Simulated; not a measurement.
# Zn_i (6-fold void) (+2) in a 72-atom cell of ZnO (P6_3mc), part 2 of 2

How does the lattice of ZnO (P6_3mc) respond to Zn_i (6-fold void) at charge +2, and which states lie at the filling edge? The model is a cell of 72 host atoms with 1 Zn put in.

Plane-wave PAW DFT, r2SCAN and PBEsol; relaxation and single points of a defect supercell at fixed charge in a uniform background.

So far: The starting structure; Relaxation, r2SCAN.

## (2) Relaxation, r2SCAN (continued)

Level of this step: plane-wave PAW DFT, r2SCAN; relaxation of all atoms of a defect supercell at fixed charge in a uniform background; PAW set soft_1.

The steps of the relaxation:

| step | energy less that of the first step (eV) | largest force component (eV/Å) |
| --- | --- | --- |
| 1 | 0.0000 | 4.3165 |
| 2 | -2.5551 | 2.2670 |
| 3 | -4.0539 | 0.3750 |
| 4 | -4.1064 | 0.3155 |
| 5 | -4.1194 | 0.0102 |
| 6 | -4.1194 | 0.0102 |

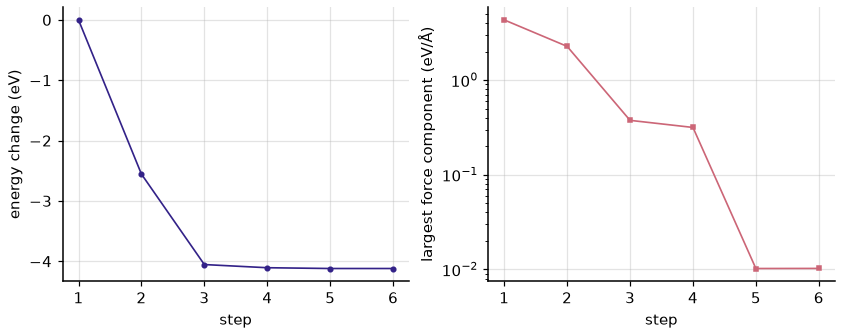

Energy and largest force along the relaxation.

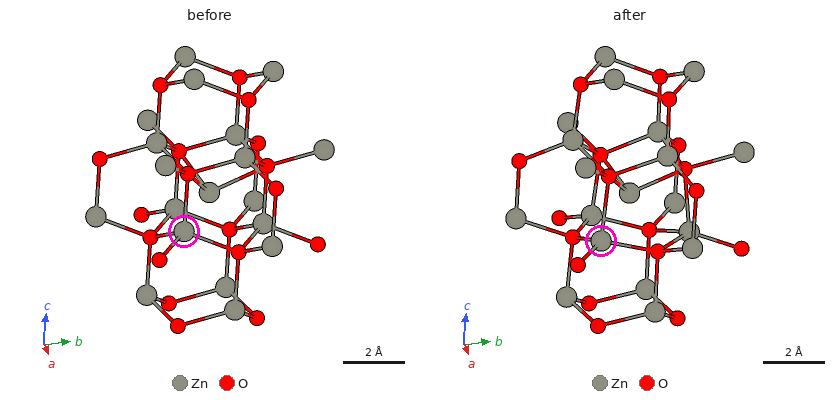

Before and after: the atoms that start within 5 Å of the centre. Zn58, which moves most, is ringed if it is among them.

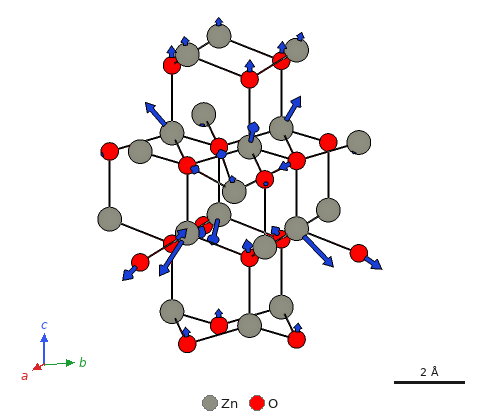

Displacements in the relaxation from the typed sites near the centre, exaggerated, the mean shift taken out; the longest in the cell stands for 0.30 Å.

The atoms that moved most (Å, from the sites as typed, ahead of the random displacement, the mean shift of all atoms taken out):

| atom | dx | dy | dz | length |
| --- | --- | --- | --- | --- |
| Zn58 | 0.183 | -0.107 | -0.216 | 0.303 |
| Zn66 | -0.011 | 0.209 | -0.207 | 0.294 |
| Zn34 | -0.186 | -0.095 | -0.206 | 0.293 |
| Zn65 | 0.126 | 0.064 | 0.156 | 0.211 |
| Zn33 | 0.007 | -0.142 | 0.156 | 0.211 |
| Zn41 | -0.117 | 0.068 | 0.152 | 0.203 |
| O63 | 0.108 | -0.062 | -0.079 | 0.148 |
| O55 | 0.000 | 0.123 | -0.077 | 0.145 |

The largest force component ends at 0.0102 eV/Å, within the tolerance of 0.02 eV/Å. The energy fell by 4.12 eV, counted from the randomly displaced start.

Neighbours of Zn73 at the end:

| atom | distance (Å) |
| --- | --- |
| O60 | 2.000 |
| O68 | 2.003 |
| O36 | 2.003 |
| O71 | 2.394 |
| O39 | 2.397 |
| Zn58 | 2.419 |
| Zn66 | 2.426 |
| Zn34 | 2.427 |
| O47 | 2.429 |

## (3) Levels and charges at this geometry

The relaxed structure is kept and the sampling changed to a 2×2×2 shifted mesh. This run also reports how far each state near the gap is spread.

The sampling is now a 2×2×2 shifted mesh.

The input, qp2.point/input.yaml:

```yaml
crystal:
  checkpoint: "../qp2.relax.run"
  host: checkpoint
total_charge: 2
basis:
  ecutwfc: 500
  xc_grid: 2
hamiltonian:
  xc: r2scan
  pseudopotentials: { kind: paw, paw: { folder: soft_1 } }
kpoints:
  mp_grid: { grid: [2, 2, 2], shift: [0.5, 0.5, 0.5] }
scf:
  occupations: { method: fermi_dirac, width: 0.01 }
  max_iter: 60
output:
  forces: true
  eigenvalues: true
  charged_corrections:
    epsilon: [5.3, 5.3, 5.34]
    static_epsilon: [10.07, 10.07, 10.93]
    defect_position: [0.666667, 0.666667, 0.095078]
  eigenstates: { localisation: true }
  populations: true
  band_densities: [{ bands: [v1, v1] }, { bands: [c1, c1] }]
  write_density: true
  write_potential: true
  volumetric_format: npy
checkpoint:
  read: "../qp2.relax.run"
  write: "../qp2.point.run"
  compress: false
  write_wavefunctions: false
  write_every: 100000
```

Run with:

```sh
> dft run input.yaml --threads 4 --pin off --max-ram 15073MiB --backend cpu --events-out ev --progress --plain --runs-dir out
```

Numbers of over 12 decimals in the logs are rounded to 6 here.

The program printed:

```text
[...]
crystal.checkpoint: the structure is that of <dir>, a `relax` run, at its step 6: its result, under r2scan at a charge of 2 e; 73 atoms read, 0 with a starting moment; crystal.structure_sha256 for this input is
[...]
Crystal: 73 atoms, lattice volume = 850.248 Å³
Basis set: ecut = 500 eV, 21561 PW (Γ), exchange–correlation on 144×144×160 points (8 copies of the dense FFT grid, shifted against one another)
Bands: 402, of which v1, the nominal top of the filled ones, is band 329 counted from 1 (328 counted from 0)
Symmetry: 1 space group operations
[...]
k-points: 4 of 8 (time reversal used)
[...]
SCF iter   8: F=-143558.371766 eV  HF=-143558.371766 eV  |F-HF|=1.19e-9  |Δ(HF+E_count)|=   1.27e-8  Δρ=6.81e-7  dr2=5.09e-9  dr2_τ=1.18e-10  ethr=1.52e-11  ⟨swp⟩=8.0  Hψ=9390  notcnv=0
SCF 1 converged in 8 iterations: F = -143558.371766 eV  dr2 = 5.09e-9
[...]
SCF converged after 8 iterations
Free energy (F): -143558.371766 eV
[...]
Internal energy: -143558.371766 eV  (E = F + TS)
E sigma→0 (E₀):  -143558.371766 eV
Fermi energy:    8.083570 eV
[...]
--- Forces (eV/Å), atoms counted from 1 ---
  atom   1  Zn    -0.01574888     0.00945661     0.00677944
  atom   2  Zn     0.01155842    -0.00370012     0.01261992
  [... 31 atoms left out ...]
  atom  34  Zn     0.00705393    -0.00225498     0.01171766
  [... 1 atom left out ...]
  atom  36  O      0.01224886     0.00741880    -0.01447586
  [... 2 atoms left out ...]
  atom  39  O      0.00175952    -0.00408814    -0.01375554
  [... 7 atoms left out ...]
  atom  47  O      0.00660762    -0.00452015     0.01035137
  [... 10 atoms left out ...]
  atom  58  Zn    -0.00102545     0.00252168     0.01124051
  [... 1 atom left out ...]
  atom  60  O     -0.01329144     0.00940665    -0.02471163
  [... 5 atoms left out ...]
  atom  66  Zn     0.00637366    -0.00519003     0.01196615
  [... 1 atom left out ...]
  atom  68  O      0.00089066    -0.01581043    -0.01373254
  [... 2 atoms left out ...]
  atom  71  O      0.00366142     0.00045529    -0.01347388
  [... 1 atom left out ...]
  atom  73  Zn    -0.00572626     0.00139457    -0.00037746
  max |Σ_I F_I| component: 9.09e-3 eV/Å
[...]
F Makov-Payne    = n/a  (the rows are of the electrons' constant alone; dft place-levels tells what screens the charge)
[...]
--- Band table (eV) ---
[...]
[... further k-points left out ...]
--- Löwdin populations: 73 sites ---
  site symbol       q [e]
     0     Zn     10.5113
     1     Zn     10.5058
  [... 31 atoms left out ...]
    33     Zn     10.5388
  [... 1 atom left out ...]
    35      O      7.2973
  [... 2 atoms left out ...]
    38      O      7.2926
  [... 7 atoms left out ...]
    46      O      7.2930
  [... 10 atoms left out ...]
    57     Zn     10.5399
  [... 1 atom left out ...]
    59      O      7.2979
  [... 5 atoms left out ...]
    65     Zn     10.5390
  [... 1 atom left out ...]
    67      O      7.2973
  [... 2 atoms left out ...]
    70      O      7.2926
  [... 1 atom left out ...]
    72     Zn     10.5752
  spilling = 0.009059 (of n_electrons = 658.000000)
--- Band densities, each state counted as filled ---
  window                                       electrons  max residual (eV)  cut levels
  bands: [v1, v1]                               2.000000             2.3e-9           0
  bands: [c1, c1]                               2.000000             7.8e-5           0
```

Elapsed: 2.9 min, on 4 threads of Arm Neoverse V2, shared host; peak memory 7.5 GiB; 11 min of CPU time.

In the SCF lines HF is the Harris–Foulkes energy and dr2 the Hartree energy of the density residual, in eV; the loop may stop once dr2 is under the threshold and the program's other checks hold. Hψ counts applications of the Hamiltonian.

Under r2SCAN at a 2×2×2 shifted mesh the largest force component on this structure is 0.02 eV/Å.

States next to the filling edge at the first k-point, on the run's own zero (eigenstates.tsv). The participation number counts the atoms that a state is spread over, of 73; bands count from 0.

| spin | band | energy (eV) | occupation | participation | largest share on | share |
| --- | --- | --- | --- | --- | --- | --- |
| both | 323 | 6.687 | 2.00 | 51.6 | O19 | 0.04 |
| both | 324 | 6.755 | 2.00 | 50.6 | O16 | 0.05 |
| both | 325 | 6.768 | 2.00 | 52.4 | O27 | 0.05 |
| both | 326 | 6.781 | 2.00 | 48.2 | O48 | 0.05 |
| both | 327 | 6.905 | 2.00 | 51.2 | O3 | 0.04 |
| both | 328 | 7.000 | 2.00 | 45.9 | O8 | 0.05 |
| both | 329 | 9.623 | 0.00 | 66.0 | Zn73 | 0.03 |
| both | 330 | 10.418 | 0.00 | 53.7 | Zn73 | 0.05 |
| both | 331 | 10.612 | 0.00 | 60.2 | Zn57 | 0.03 |
| both | 332 | 10.826 | 0.00 | 66.3 | Zn69 | 0.02 |
| both | 333 | 11.410 | 0.00 | 57.1 | O8 | 0.03 |

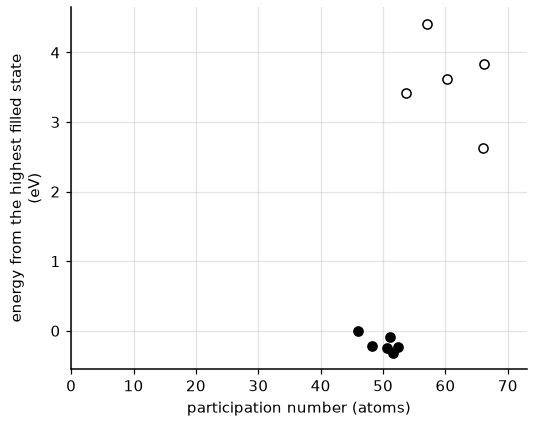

States next to the filling edge at the first k-point: energy against spread. Filled marks are occupied, open marks empty.

Under r2SCAN at the first k-point of a 2×2×2 shifted mesh, the highest filled state is spread over 46 of 73 atoms, and the lowest empty one, 2.62 eV above it, is spread over 66 of 73 atoms.

Valence electrons by atom (Löwdin), nearest atoms first, with the excess over far atoms of the same element, which can also hold differences between inequivalent host sites (the log counts sites from 0):

| atom | distance from the centre (Å) | electrons | excess |
| --- | --- | --- | --- |
| Zn73 | 0.06 | 10.575 | 0.065 |
| O68 | 2.02 | 7.297 | -0.007 |
| O36 | 2.03 | 7.297 | -0.007 |
| O60 | 2.03 | 7.298 | -0.007 |
| O71 | 2.36 | 7.293 | -0.012 |
| O39 | 2.37 | 7.293 | -0.012 |
| O47 | 2.38 | 7.293 | -0.011 |
| Zn66 | 2.39 | 10.539 | 0.029 |

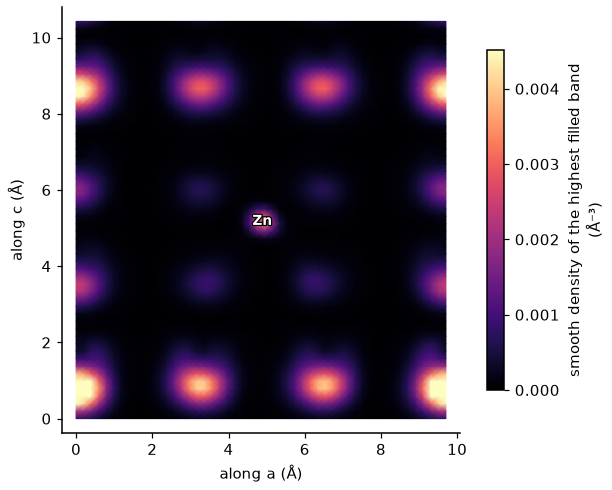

Smooth density of the highest filled band in the ac plane at fractional y = 0.667, through the centre, with atoms of Zn within 0.45 Å of it.

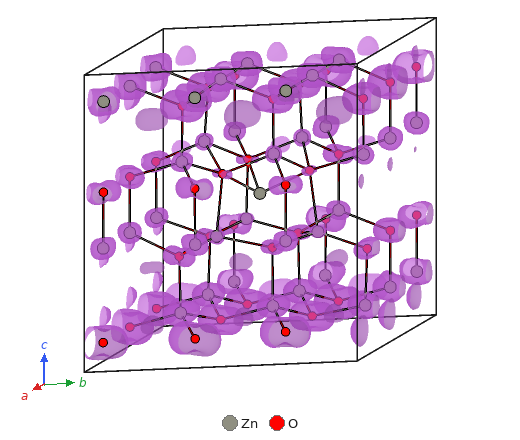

Surface of smooth density of the highest filled band = 0.0086 Å⁻³, which holds about 70 % of the integral of its size. Bonds to atoms that aren't drawn are left out.

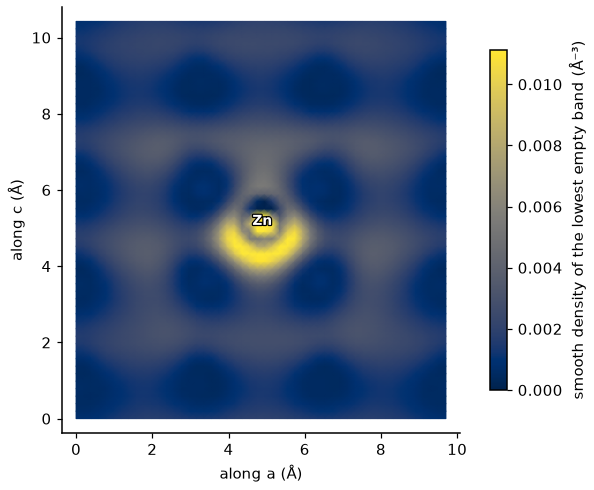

Smooth density of the lowest empty band in the ac plane at fractional y = 0.667, through the centre, with atoms of Zn within 0.45 Å of it.

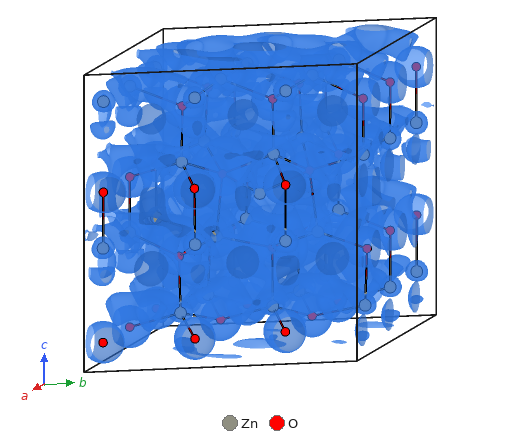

Surface of smooth density of the lowest empty band = 0.0019 Å⁻³, which holds about 70 % of the integral of its size. Bonds to atoms that aren't drawn are left out.

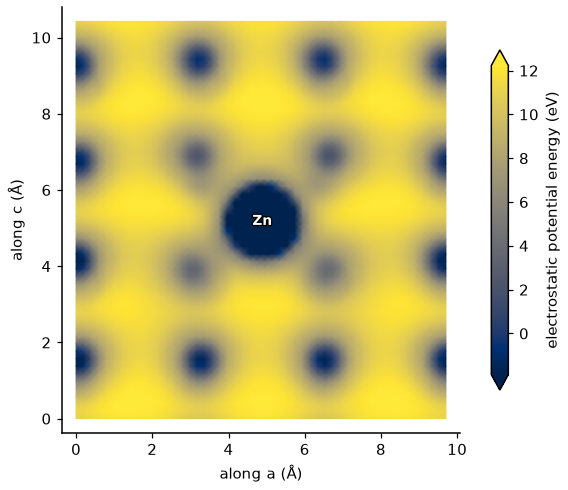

Electrostatic potential energy in the ac plane at fractional y = 0.667, through the centre, with atoms of Zn within 0.45 Å of it. With pseudopotentials it is smooth inside the atoms' cores, unlike the true potential.

## (4) Single point, PBEsol

PBEsol on the same structure is run to see how far the result rests on the functional, though not on the errors that semilocal functionals share; the sampling changes too, to one point at (¼, ¼, ¼), so differences hold both changes.

The sampling is now one point at (¼, ¼, ¼).

The input, qp2.pbesol/input.yaml:

```yaml
crystal:
  checkpoint: "../qp2.relax.run"
  host: checkpoint
total_charge: 2
basis:
  ecutwfc: 420
  xc_grid: 2
hamiltonian:
  xc: pbesol
  pseudopotentials: { kind: paw, paw: { folder: soft_1 }, xc_functional: pbe }
kpoints:
  mp_grid: { grid: [1, 1, 1], shift: [0.25, 0.25, 0.25] }
scf:
  occupations: { method: fermi_dirac, width: 0.01 }
  max_iter: 60
output:
  forces: true
  eigenvalues: true
  charged_corrections:
    epsilon: [5.3, 5.3, 5.34]
    static_epsilon: [10.07, 10.07, 10.93]
    defect_position: [0.666667, 0.666667, 0.095078]
checkpoint:
  write: "../qp2.pbesol.run"
  compress: false
  write_wavefunctions: false
  write_every: 100000
```

The program printed:

```text
[...]
Crystal: 73 atoms, lattice volume = 850.248 Å³
Basis set: ecut = 420 eV, 16571 PW (Γ), exchange–correlation on 144×144×144 points (8 copies of the dense FFT grid, shifted against one another)
Bands: 402, of which v1, the nominal top of the filled ones, is band 329 counted from 1 (328 counted from 0)
Symmetry: 1 space group operations
[...]
k-points: 1
[...]
SCF iter   1: F=—  HF=-141635.865162 eV  |F-HF|=—  |Δ(HF+E_count)|=         —  Δρ=1.23e-1  dr2=6.91e1  ethr=3.10e-3  ⟨swp⟩=7.0  Hψ=1721  notcnv=0  defer=7
[...]
SCF iter   5: F=—  HF=-141613.473911 eV  |F-HF|=—  |Δ(HF+E_count)|=   1.83e-1  Δρ=2.05e-3  dr2=4.71e-2  ethr=5.25e-5  ⟨swp⟩=2.0  Hψ=727  notcnv=0  defer=46
[...]
Fermi energy:    8.285373 eV
[...]
--- Forces (eV/Å), atoms counted from 1 ---
  atom   1  Zn    -0.00213983     0.00187260     0.00930208
  atom   2  Zn     0.00716749    -0.00264584     0.01591915
  [... 31 atoms left out ...]
  atom  34  Zn     0.02970845     0.02073014     0.04456673
  [... 1 atom left out ...]
  atom  36  O     -0.07018337    -0.03695454     0.03978909
  [... 2 atoms left out ...]
  atom  39  O      0.00003505    -0.09259093    -0.05353463
  [... 7 atoms left out ...]
  atom  47  O     -0.07947708     0.04479084    -0.05529809
  [... 10 atoms left out ...]
  atom  58  Zn    -0.03158739     0.01841784     0.04447665
  [... 1 atom left out ...]
  atom  60  O      0.06907229    -0.04077547     0.03972699
  [... 5 atoms left out ...]
  atom  66  Zn    -0.00292388    -0.03497268     0.04586263
  [... 1 atom left out ...]
  atom  68  O     -0.00201507     0.08131563     0.03883071
  [... 2 atoms left out ...]
  atom  71  O      0.08098186     0.04567927    -0.05194859
  [... 1 atom left out ...]
  atom  73  Zn    -0.00052615     0.00008307    -0.02927666
  max |Σ_I F_I| component: 7.56e-5 eV/Å
[...]
--- Band table (eV) ---
[...]
[key lines of the parts left out:]
SCF converged after 12 iterations
Free energy (F): -141613.476417 eV
```

Wall time 33 s (4 threads); peak memory 2 GiB; 2.1 min of CPU time.

Under PBEsol at one point at (¼, ¼, ¼) the largest force component on this structure is 0.09 eV/Å. Filled and empty levels lie 2.17 eV apart, against 2.62 eV under r2SCAN at the same k-points.

From the caveats of place-levels on the r2SCAN run of this state at a 2×2×2 shifted mesh, each cut to its opening words:

- charge +2: it parts from the run at its places by a charge that spreads by about 2.9 Å along one vector (1.5 Å or more is wide), by its potential at epsilon [5.3, 5.3, [...]
- charge +2: its displacements don't fall off away from the defect: farther atoms stand 0.046 Å off the host's places

## (5) Results

| Item | Value |
| --- | --- |
| charge | +2 |
| total moment | none, the run has no spin polarisation |
| energy gained in the first finished relaxation of this state as set up | 4.12 eV, from the start as set up |
| largest displacement from the places given at the start (r2SCAN) | 0.30 Å |
| neighbours of Zn73 (r2SCAN) | O 2.00, O 2.00, O 2.00, O 2.39, O 2.40, Zn 2.42, Zn 2.43, Zn 2.43, O 2.43 Å |
| highest filled state at the first k-point | spread over 46 of 73 atoms |
| lowest empty state at the first k-point | 2.62 eV above it, spread over 66 of 73 atoms |

In words: At charge +2 the cell relaxes by 4.12 eV from its start (a figure that depends in part on that start) in its first finished relaxation; after the last one (r2SCAN) atoms stand up to 0.30 Å from the places given at the start; at the first k-point the highest filled state is spread over 46 of 73 atoms and the lowest empty one lies 2.62 eV above it. place-levels (r2SCAN) holds charge +2 at 0 μB, and puts (+2/+1) at 1.28 eV (with band filling) above the valence top, with a gap of 1.23 eV. The energy fell by 4.119 eV from the randomly displaced start; against the sites as typed, Zn58 ends farthest off, by 0.30 Å, once the mean shift is taken out. Against a neutral run at the same places, place-levels reads the difference in charge as wide (2.94 Å where it is widest against the cell, wide from 1.46 Å); the carrier so read can be that of either run. Limits: r2SCAN makes the gap too small and tends to spread out bound carriers.

[Logs are printed without paths, hosts, clocks, repeated set-up lines and the standing remarks that a program may print on its own settings, such as how far it seeks lower states.]

[Hosts, paths, dates, database ids (printed as entryN), source tags and the programs' standing remarks are cut or masked in the printed files.]

[A defect's name tells the site on which it was built; relaxed atoms can leave that site.]

[For some hosts the program warned that the k-mesh of the response run may be too coarse for force constants and the static dielectric constant; such warnings are not shown here.]
